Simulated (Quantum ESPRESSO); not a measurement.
# Phonon dispersion of Pb

Lead (Pb) in the cubic space group Fm3̄m, a = 4.888 Å. The phonons were computed with LDA in Quantum ESPRESSO by linear response on a 4 × 4 × 4 mesh of wavevectors (a plane-wave cutoff of 844 eV and 12 × 12 × 12 k-points), at the computed lattice constants. The density of states beside it is slightly smoothed.

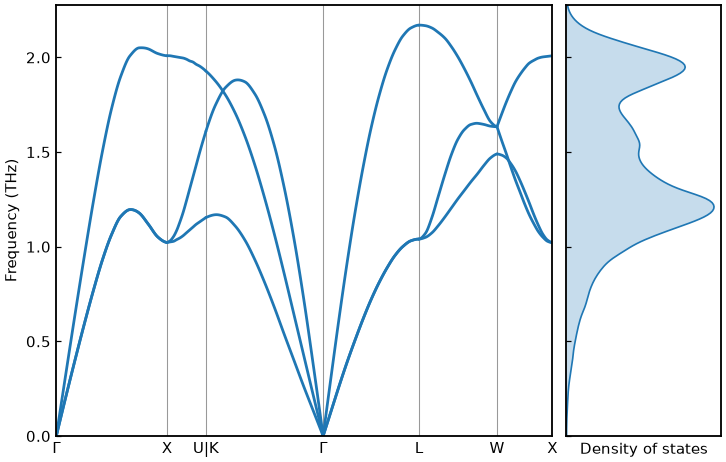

**What is the highest frequency on the path, in THz and in meV?** 2.17 THz, which is 9.0 meV.

**What do the slopes of the acoustic branches at Γ tell?** The slopes of the acoustic branches next to Γ give speeds of sound towards X of 1.2 km/s for the two transverse waves and 1.9 km/s for the longitudinal one.

**Which of the acoustic branches coincide along a line from Γ?** Along Γ–X, for example, the two lowest branches coincide: they are the transverse acoustic pair, which reaches 1.02 THz at X.

**How many atoms does the primitive cell hold, judging by the number of branches?** One: there are 3 branches, three for each atom.

Wall times in the study that this comes from, which may hold more runs than are used here (LDA, Pb, 1 atom, k-mesh 12×12×12, cutoff 62 Ry), on shared hosts:

| program | run | q-mesh | hardware | wall time |
| --- | --- | --- | --- | --- |
| Quantum ESPRESSO's pw.x | SCF | – | 4 MPI ranks of Arm Neoverse V2 | 5 s |
| Quantum ESPRESSO's ph.x | phonons by linear response | 4×4×4 | 4 MPI ranks of Arm Neoverse V2 | 29 min |
| Quantum ESPRESSO's matdyn.x | phonon dispersion | 4×4×4 | 1 thread of Arm Neoverse V2 | 0.46 s |

Each time is that of one step. Some steps read the files of earlier runs, which need not all be listed here.

[This study's Quantum ESPRESSO runs used version 7.5.]
